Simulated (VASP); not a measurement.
# FeSb: structure and properties in VASP, part 7 of 8

Wanted: the relaxed cell of FeSb and its properties. The start is a cell from a database of measured crystal structures.

VASP 6.6.1; PBEsol, DFT+U (Fe d 5 eV), spin-polarised from a ferromagnetic start; plane waves and PAW (Fe, Sb).

Still holding for the runs below: The magnetic state follows from one typed start and may not be the lowest.

So far, moment of the cell, from the last line of the log (μB): step 2 (full relaxation (PBEsol + U)) 6.30; step 3 (second relaxation) 6.32; step 6 (total and projected DOS (PBEsol + U)) 6.27. The relaxed cell has a = 4.236, c = 5.403 Å (conventional setting).

The database entry behind the starting cell differs from later determinations by our own check (0.1 to 0.3 % short, probably kX units), so it need not match the best structure at ambient conditions.

### Step 7. Zone-centre phonons (PBEsol + U)

Zone-centre modes test whether the atoms sit at a minimum within this cell. IBRION = 6 takes the force constants from differences of forces between displaced cells, so the forces must be tight.

Input file INCAR:

```
SYSTEM = FeSb
PREC = Accurate
ENCUT = 400
EDIFF = 1E-08
NELM = 100
ISMEAR = 1
SIGMA = 0.2
LREAL = .FALSE.
ALGO = Normal
GGA = PS
NBANDS = 21
ISPIN = 2
MAGMOM = 3.347 3.347 -0.129 -0.129
LDAU = .TRUE.
LDAUTYPE = 2
LDAUL = 2 -1
LDAUU = 5 0
LDAUJ = 0 0
LDAUPRINT = 1
LASPH = .TRUE.
LMAXMIX = 4
LORBIT = 11
LWAVE = .FALSE.
LCHARG = .FALSE.
KPAR = 4
IBRION = 6
NFREE = 2
POTIM = 0.015
ISIF = 2
NSW = 1
```

Input file POSCAR:

```
FeSb
1.0
    4.2356207301      0.0000000000      0.0000000000
   -2.1178103651      3.6681551531      0.0000000000
    0.0000000000      0.0000000000      5.4033270623
Fe Sb
2 2
Direct
    0.0000000000      0.0000000000      0.0000000000
    0.0000000000      0.0000000000      0.5000000000
    0.3333333333      0.6666666667      0.2500000000
    0.6666666667      0.3333333333      0.7500000000
```

Input file KPOINTS:

```
Automatic mesh
0
Gamma
11 11 7
0 0 0
```

The projector-augmented-wave data sets are Fe and Sb (PBE family, release 64).

The run is started by

```sh
$ mpirun -np 4 vasp_std
```

The program printed:

```text
[... set-up lines as in an earlier step ...]
 entering main loop
       N       E                     dE             d eps       ncg     rms          rms(c)
DAV:   1     0.140939791565E+03    0.14094E+03   -0.86984E+03  5376   0.938E+02
DAV:   2    -0.123012523713E+02   -0.15324E+03   -0.14644E+03  5406   0.237E+02
DAV:   3    -0.211572827413E+02   -0.88560E+01   -0.83567E+01  6654   0.694E+01
DAV:   4    -0.213820576912E+02   -0.22477E+00   -0.22398E+00  6440   0.110E+01
DAV:   5    -0.213883547618E+02   -0.62971E-02   -0.62955E-02  6732   0.189E+00    0.196E+01
DAV:   6    -0.214077652053E+02   -0.19410E-01   -0.41218E+01  6647   0.120E+02    0.285E+01
DAV:   7    -0.191218845601E+02    0.22859E+01   -0.12587E+01  6148   0.644E+01    0.716E+00
DAV:   8    -0.194604003905E+02   -0.33852E+00   -0.14074E+00  7428   0.866E+00    0.364E+00
DAV:   9    -0.197470411611E+02   -0.28664E+00   -0.89452E-01  8249   0.728E+00    0.211E+00
DAV:  10    -0.198823598966E+02   -0.13532E+00   -0.13016E-01  7146   0.369E+00    0.129E+00
DAV:  11    -0.199685500687E+02   -0.86190E-01   -0.16316E-01  6994   0.512E+00    0.645E-01
DAV:  12    -0.199763048314E+02   -0.77548E-02   -0.15546E-02  7013   0.170E+00    0.334E-01
DAV:  13    -0.199805365677E+02   -0.42317E-02   -0.41539E-03  7101   0.954E-01    0.120E-01
DAV:  14    -0.199810048248E+02   -0.46826E-03   -0.81366E-04  7224   0.326E-01    0.536E-02
DAV:  15    -0.199810682707E+02   -0.63446E-04   -0.14056E-04  7527   0.149E-01    0.357E-02
DAV:  16    -0.199810866129E+02   -0.18342E-04   -0.32813E-05  7071   0.526E-02    0.108E-02
DAV:  17    -0.199810908121E+02   -0.41992E-05   -0.48704E-06  7748   0.277E-02    0.438E-03
DAV:  18    -0.199810909707E+02   -0.15864E-06   -0.96819E-07  6771   0.118E-02    0.264E-03
DAV:  19    -0.199810908883E+02    0.82428E-07   -0.39171E-07  7465   0.733E-03    0.183E-03
DAV:  20    -0.199810909347E+02   -0.46444E-07   -0.80919E-08  6160   0.450E-03    0.579E-04
DAV:  21    -0.199810909757E+02   -0.40958E-07   -0.10935E-08  3307   0.133E-03    0.238E-04
DAV:  22    -0.199810909939E+02   -0.18205E-07   -0.46752E-09  3153   0.568E-04    0.911E-05
DAV:  23    -0.199810909979E+02   -0.39936E-08   -0.95904E-10  3068   0.321E-04
   1 F= -.19981091E+02 E0= -.19981643E+02  d E =0.165476E-02  mag=     6.3155
 Found     4 degrees of freedom:
 Finite differences POTIM= 0.01500 DOF=   4
 bond charge predicted
       N       E                     dE             d eps       ncg     rms          rms(c)
DAV:   1    -0.199719880009E+02    0.91030E-02   -0.89830E-01 19691   0.519E+00    0.736E-01
DAV:   2    -0.199788998914E+02   -0.69119E-02   -0.79237E-03 21918   0.750E-01    0.360E-01
DAV:   3    -0.199804836391E+02   -0.15837E-02   -0.84233E-04 28187   0.427E-01    0.867E-02
DAV:   4    -0.199805096663E+02   -0.26027E-04   -0.82204E-05 28935   0.255E-01    0.618E-02
DAV:   5    -0.199805246701E+02   -0.15004E-04   -0.33696E-05 28934   0.109E-01    0.163E-02
DAV:   6    -0.199805267425E+02   -0.20723E-05   -0.65974E-06 31065   0.372E-02    0.477E-03
DAV:   7    -0.199805266627E+02    0.79790E-07   -0.13067E-06 27257   0.288E-02    0.252E-03
DAV:   8    -0.199805266399E+02    0.22785E-07   -0.30151E-07 32002   0.135E-02    0.166E-03
DAV:   9    -0.199805266648E+02   -0.24929E-07   -0.19033E-07 30301   0.453E-03    0.821E-04
DAV:  10    -0.199805266959E+02   -0.31111E-07   -0.64472E-08 14267   0.243E-03    0.731E-04
DAV:  11    -0.199805267229E+02   -0.27001E-07   -0.49291E-08 18035   0.148E-03    0.727E-04
DAV:  12    -0.199805267314E+02   -0.85106E-08   -0.55652E-09 12361   0.625E-04
   2 F= -.19980527E+02 E0= -.19981079E+02  d E =0.165541E-02  mag=     6.3154
[...]
3 F= -.19980532E+02 E0= -.19981083E+02  d E =0.165565E-02  mag=     6.3154
[...]
4 F= -.19980335E+02 E0= -.19980891E+02  d E =0.166592E-02  mag=     6.3155
[...]
5 F= -.19980335E+02 E0= -.19980891E+02  d E =0.166592E-02  mag=     6.3155
[...]
6 F= -.19980479E+02 E0= -.19981032E+02  d E =0.165903E-02  mag=     6.3156
[...]
7 F= -.19980480E+02 E0= -.19981033E+02  d E =0.165884E-02  mag=     6.3155
[...]
8 F= -.19980632E+02 E0= -.19981182E+02  d E =0.165062E-02  mag=     6.3153
 Finite differences progress:
  Degree of freedom:   4/  4
  Displacement:        1/  2
  Total:               7/  8
 bond charge predicted
       N       E                     dE             d eps       ncg     rms          rms(c)
DAV:   1    -0.199800022804E+02    0.62943E-03   -0.19346E-01  7986   0.239E+00    0.215E-01
DAV:   2    -0.199807125662E+02   -0.71029E-03   -0.11399E-02 10509   0.277E+00    0.298E-01
DAV:   3    -0.199806358934E+02    0.76673E-04   -0.11454E-03 10435   0.107E+00    0.628E-02
DAV:   4    -0.199806402376E+02   -0.43442E-05   -0.28953E-04 12198   0.206E-01    0.311E-02
DAV:   5    -0.199806318174E+02    0.84202E-05   -0.10189E-04 11981   0.263E-01    0.163E-02
DAV:   6    -0.199806314837E+02    0.33374E-06   -0.11727E-05 11271   0.954E-02    0.614E-03
DAV:   7    -0.199806316458E+02   -0.16209E-06   -0.56241E-06 11793   0.367E-02    0.591E-03
DAV:   8    -0.199806317305E+02   -0.84781E-07   -0.82485E-07 10732   0.207E-02    0.191E-03
DAV:   9    -0.199806317127E+02    0.17852E-07   -0.19339E-07 11428   0.817E-03    0.480E-04
DAV:  10    -0.199806317164E+02   -0.37230E-08   -0.27582E-08  6333   0.143E-03
   9 F= -.19980632E+02 E0= -.19981182E+02  d E =0.165060E-02  mag=     6.3153
 Finite differences progress:
  Degree of freedom:   4/  4
  Displacement:        2/  2
  Total:               8/  8
```

Elapsed: 58 min, on 4 MPI ranks of AMD EPYC 7R43, shared host; peak memory 3.1 GiB; 3.8 h of CPU time.

OUTCAR, selected parts (step 7):

```text
   k-points           NKPTS =     64   k-points in BZ     NKDIM =     64   number of bands    NBANDS=     21

   NELECT =      26.0000    total number of electrons

atom =   1  type =  1  l = 2

 onsite density matrix

spin component  1

  0.9482 -0.0000 -0.0000  0.0025  0.0000
 -0.0000  0.9472  0.0000 -0.0000  0.0025
 -0.0000  0.0000  0.9329  0.0000  0.0000
  0.0025 -0.0000  0.0000  0.9472 -0.0000
  0.0000  0.0025  0.0000 -0.0000  0.9482

spin component  2

  0.1552  0.0000  0.0000 -0.1043 -0.0000
  0.0000  0.1155 -0.0000 -0.0000 -0.1043
  0.0000 -0.0000  0.8985 -0.0000  0.0000
 -0.1043 -0.0000 -0.0000  0.1155  0.0000
 -0.0000 -0.1043  0.0000  0.0000  0.1552

 occupancies and eigenvectors

  o =  0.0292  v =  0.0000  0.0000  0.0000  0.0000  0.0000  0.5130  0.4575 -0.0000  0.6196  0.3788      0.0000  0.0000  0.0000  0.0000  0.0000  0.0000  0.0000  0.0000  0.0000  0.0000
  o =  0.0292  v =  0.0000  0.0000  0.0000  0.0000  0.0000 -0.3788  0.6196  0.0000 -0.4575  0.5130      0.0000  0.0000  0.0000  0.0000  0.0000  0.0000  0.0000  0.0000  0.0000  0.0000
  o =  0.2415  v =  0.0000  0.0000  0.0000  0.0000  0.0000  0.5951 -0.4049 -0.0000 -0.4927  0.4890      0.0000  0.0000  0.0000  0.0000  0.0000  0.0000  0.0000  0.0000  0.0000  0.0000
  o =  0.2415  v =  0.0000  0.0000  0.0000  0.0000  0.0000  0.4890  0.4927 -0.0000 -0.4049 -0.5951      0.0000  0.0000  0.0000  0.0000  0.0000  0.0000  0.0000  0.0000  0.0000  0.0000
  o =  0.8985  v =  0.0000  0.0000  0.0000  0.0000  0.0000  0.0000 -0.0000  1.0000 -0.0000  0.0000      0.0000  0.0000  0.0000  0.0000  0.0000  0.0000  0.0000  0.0000  0.0000  0.0000
  o =  0.9329  v = -0.0000 -0.0000 -1.0000  0.0000  0.0000  0.0000  0.0000  0.0000  0.0000  0.0000      0.0000  0.0000  0.0000  0.0000  0.0000  0.0000  0.0000  0.0000  0.0000  0.0000
  o =  0.9451  v = -0.6374  0.0379  0.0000  0.7689 -0.0314  0.0000  0.0000  0.0000  0.0000  0.0000      0.0000  0.0000  0.0000  0.0000  0.0000  0.0000  0.0000  0.0000  0.0000  0.0000
  o =  0.9451  v = -0.0314 -0.7689  0.0000  0.0379  0.6374  0.0000  0.0000  0.0000  0.0000  0.0000      0.0000  0.0000  0.0000  0.0000  0.0000  0.0000  0.0000  0.0000  0.0000  0.0000
  o =  0.9503  v = -0.6901 -0.2830 -0.0000 -0.5720 -0.3414  0.0000  0.0000  0.0000  0.0000  0.0000      0.0000  0.0000  0.0000  0.0000  0.0000  0.0000  0.0000  0.0000  0.0000  0.0000
  o =  0.9503  v =  0.3414 -0.5720 -0.0000  0.2830 -0.6901  0.0000  0.0000  0.0000  0.0000  0.0000      0.0000  0.0000  0.0000  0.0000  0.0000  0.0000  0.0000  0.0000  0.0000  0.0000

atom =   2  type =  1  l = 2

 onsite density matrix

spin component  1

  0.9487  0.0000 -0.0000 -0.0023  0.0000
  0.0000  0.9477 -0.0000 -0.0000 -0.0023
 -0.0000 -0.0000  0.9335 -0.0000  0.0000
 -0.0023 -0.0000 -0.0000  0.9477  0.0000
  0.0000 -0.0023  0.0000  0.0000  0.9487

spin component  2

  0.1513 -0.0000  0.0000  0.1025 -0.0000
 -0.0000  0.1144  0.0000 -0.0000  0.1025
  0.0000  0.0000  0.8989  0.0000  0.0000
  0.1025 -0.0000  0.0000  0.1144 -0.0000
 -0.0000  0.1025  0.0000 -0.0000  0.1513

 occupancies and eigenvectors

  o =  0.0287  v =  0.0000  0.0000  0.0000  0.0000  0.0000  0.5163 -0.4551 -0.0000 -0.6178  0.3803      0.0000  0.0000  0.0000  0.0000  0.0000  0.0000  0.0000  0.0000  0.0000  0.0000
  o =  0.0287  v =  0.0000  0.0000  0.0000  0.0000  0.0000 -0.3803 -0.6178  0.0000  0.4551  0.5163      0.0000  0.0000  0.0000  0.0000  0.0000  0.0000  0.0000  0.0000  0.0000  0.0000
  o =  0.2370  v =  0.0000  0.0000  0.0000  0.0000  0.0000  0.5927  0.4073 -0.0000  0.4954  0.4873      0.0000  0.0000  0.0000  0.0000  0.0000  0.0000  0.0000  0.0000  0.0000  0.0000
  o =  0.2370  v =  0.0000  0.0000  0.0000  0.0000  0.0000  0.4873 -0.4954 -0.0000  0.4073 -0.5927      0.0000  0.0000  0.0000  0.0000  0.0000  0.0000  0.0000  0.0000  0.0000  0.0000
  o =  0.8989  v =  0.0000  0.0000  0.0000  0.0000  0.0000  0.0000  0.0000  1.0000  0.0000  0.0000      0.0000  0.0000  0.0000  0.0000  0.0000  0.0000  0.0000  0.0000  0.0000  0.0000
[...]
2.117810  1.222718  4.052495    -0.000000   -0.000000    0.000000

   5 f  =    4.349936 THz    27.331457 2PiTHz  145.098261 cm-1    17.989883 meV
             X         Y         Z           dx          dy          dz
      0.000000  0.000000  0.000000     0.632271    0.316597    0.000000
      0.000000  0.000000  2.701664    -0.632271   -0.316597    0.000000
     -0.000000  2.445437  1.350832    -0.000000   -0.000000   -0.000000
      2.117810  1.222718  4.052495     0.000000   -0.000000    0.000000

   6 f  =    4.331635 THz    27.216465 2PiTHz  144.487787 cm-1    17.914194 meV
             X         Y         Z           dx          dy          dz
      0.000000  0.000000  0.000000     0.000000   -0.000000    0.586029
      0.000000  0.000000  2.701664    -0.000000    0.000000    0.586029
     -0.000000  2.445437  1.350832     0.000000    0.000000   -0.395689
      2.117810  1.222718  4.052495    -0.000000   -0.000000   -0.395689

   7 f  =    3.243329 THz    20.378436 2PiTHz  108.185806 cm-1    13.413324 meV
             X         Y         Z           dx          dy          dz
      0.000000  0.000000  0.000000    -0.000000    0.000000   -0.000000
      0.000000  0.000000  2.701664     0.000000   -0.000000   -0.000000
     -0.000000  2.445437  1.350832    -0.000000    0.000000   -0.707107
      2.117810  1.222718  4.052495     0.000000   -0.000000    0.707107

   8 f  =    3.226332 THz    20.271644 2PiTHz  107.618865 cm-1    13.343033 meV
             X         Y         Z           dx          dy          dz
      0.000000  0.000000  0.000000     0.000000   -0.000000   -0.000000
      0.000000  0.000000  2.701664     0.000000    0.000000   -0.000000
     -0.000000  2.445437  1.350832     0.316589   -0.632275   -0.000000
      2.117810  1.222718  4.052495    -0.316589    0.632275    0.000000

   9 f  =    3.226332 THz    20.271644 2PiTHz  107.618865 cm-1    13.343033 meV
             X         Y         Z           dx          dy          dz
      0.000000  0.000000  0.000000    -0.000000    0.000000    0.000000
      0.000000  0.000000  2.701664    -0.000000   -0.000000   -0.000000
     -0.000000  2.445437  1.350832     0.632275    0.316589    0.000000
      2.117810  1.222718  4.052495    -0.632275   -0.316589    0.000000

  10 f/i=    0.002287 THz     0.014372 2PiTHz    0.076297 cm-1     0.009460 meV
             X         Y         Z           dx          dy          dz
      0.000000  0.000000  0.000000     0.296720    0.262700   -0.000000
      0.000000  0.000000  2.701664     0.296720    0.262700   -0.000000
     -0.000000  2.445437  1.350832     0.438465    0.388194   -0.000000
      2.117810  1.222718  4.052495     0.438465    0.388194    0.000000

  11 f/i=    0.002287 THz     0.014372 2PiTHz    0.076297 cm-1     0.009460 meV
             X         Y         Z           dx          dy          dz
      0.000000  0.000000  0.000000    -0.262700    0.296720   -0.000000
      0.000000  0.000000  2.701664    -0.262700    0.296720   -0.000000
     -0.000000  2.445437  1.350832    -0.388194    0.438465    0.000000
      2.117810  1.222718  4.052495    -0.388194    0.438465    0.000000

  12 f/i=    0.006160 THz     0.038702 2PiTHz    0.205463 cm-1     0.025474 meV
             X         Y         Z           dx          dy          dz
      0.000000  0.000000  0.000000    -0.000000    0.000000   -0.395689
      0.000000  0.000000  2.701664     0.000000   -0.000000   -0.395689
     -0.000000  2.445437  1.350832    -0.000000    0.000000   -0.586029
      2.117810  1.222718  4.052495     0.000000   -0.000000   -0.586029

 ELASTIC MODULI CONTR FROM IONIC RELAXATION (kBar)
 Direction    XX          YY          ZZ          XY          YZ          ZX
 --------------------------------------------------------------------------------
 XX        -208.7058    208.7058     -0.0000      0.0000      0.0000      0.0000
 YY         208.7058   -208.7058      0.0000      0.0000      0.0000     -0.0000
 ZZ          -0.0000      0.0000     -0.0000     -0.0000      0.0000     -0.0000
 XY           0.0000      0.0000     -0.0000   -208.7058      0.0000     -0.0000
 YZ           0.0000      0.0000      0.0000      0.0000      0.0000      0.0000
 ZX           0.0000     -0.0000     -0.0000     -0.0000      0.0000     -0.0000
 --------------------------------------------------------------------------------

 magnetization (x)
# of ion       s       p       d       tot
------------------------------------------
    1        0.035   0.025   3.286   3.345
    2        0.035   0.025   3.286   3.345
    3        0.022  -0.151   0.001  -0.129
    4        0.022  -0.151   0.001  -0.129
--------------------------------------------------
tot          0.113  -0.253   6.573   6.433

[... 8 parts as in an earlier step ...]

[... 13 further parts left out ...]
[key lines of the parts left out:]
E-fermi :   6.8735
```

CONTCAR:

```
FeSb
   1.00000000000000
     4.2356207301000000    0.0000000000000000    0.0000000000000000
    -2.1178103651000000    3.6681551530999998    0.0000000000000000
     0.0000000000000000    0.0000000000000000    5.4033270622999998
  Fe              Sb
     2     2
Direct
     0.0000000000000000    0.0000000000000000    0.0000000000000000
     0.0000000000000000    0.0000000000000000    0.5000000000000000
     0.3333333332999970    0.6666666667000030    0.2472239326202077
     0.6666666667000030    0.3333333332999970    0.7500000000000000
```

The last energy, forces, stress and levels in OUTCAR belong to the last displaced cell, not to the cell of POSCAR. A U on the itinerant d states of such a compound is hard to justify; it moves the bands at the Fermi level.

Numbers from this step:

```yaml
bands: 21
pressure_of_the_cell: -0.008779 GPa
largest_force_of_the_cell: 0 eV/Å
```

The modes at Γ (shares of kinetic energy by element, %):

| mode | frequency (cm⁻¹) | symmetry | Fe % | Sb % |
| --- | --- | --- | --- | --- |
| 1 | -0.2 | acoustic | 31 | 69 |
| 2 | -0.1 | acoustic | 31 | 69 |
| 3 | -0.1 | acoustic | 31 | 69 |
| 4 | 107.6 | E2g | 0 | 100 |
| 5 | 107.6 | E2g | 0 | 100 |
| 6 | 108.2 | Bg | 0 | 100 |
| 7 | 144.5 | A2u | 69 | 31 |
| 8 | 145.1 | E2u | 100 | 0 |
| 9 | 145.1 | E2u | 100 | 0 |
| 10 | 202.1 | E1u | 69 | 31 |
| 11 | 202.1 | E1u | 69 | 31 |
| 12 | 225.9 | Bu | 100 | 0 |

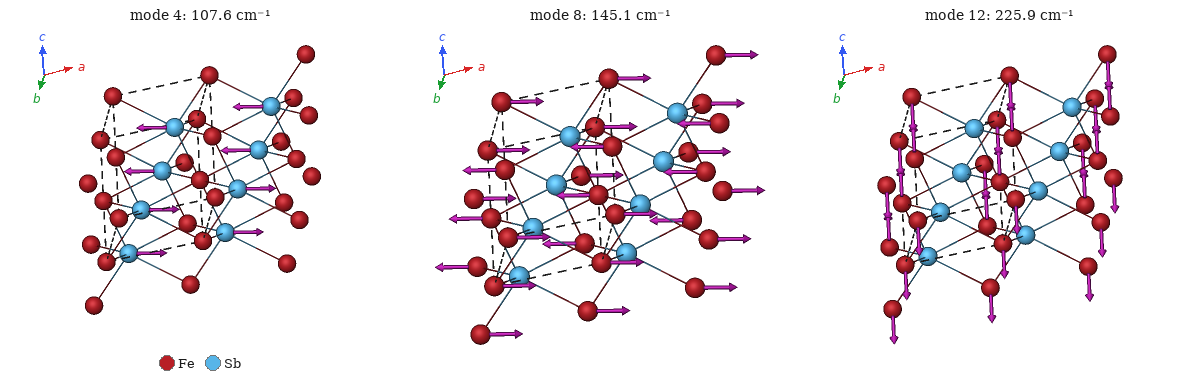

Displacement patterns of modes 4, 8 and 12 at Γ; arrows are exaggerated. Bonds to atoms that aren't drawn are left out. 2×2×1 cells are drawn. Some periodic images of atoms are drawn too.

The three acoustic modes lie within 0.2 cm⁻¹ of zero, and all others are real. By the characters of their eigenvectors the optical modes sort into (cm⁻¹) Raman active: E2g 108; infrared active: A2u 144, E1u 202; silent: Bg 108, E2u 145, Bu 226. B labels carry no number here, since it depends on the setting of the axes. With a centre of inversion no mode is active in both.

(Continued in part 8 of 8.)

[Lines on the potential files, build, host, timing and source positions are cut from VASP's logs without a mark.]

[Logs are printed without paths, hosts, clocks, repeated set-up lines and the standing remarks that a program may print on its own settings, such as how far it seeks lower states.]

[Hosts, paths, dates, database ids (printed as entryN), source tags and the programs' standing remarks are cut or masked in the printed files.]

[A measured line is paired with the nearest computed mode of its activity, which favours agreement.]

[In band tables of VASP the shares of atoms and orbitals are scaled to a sum of 1 inside the atoms' spheres.]
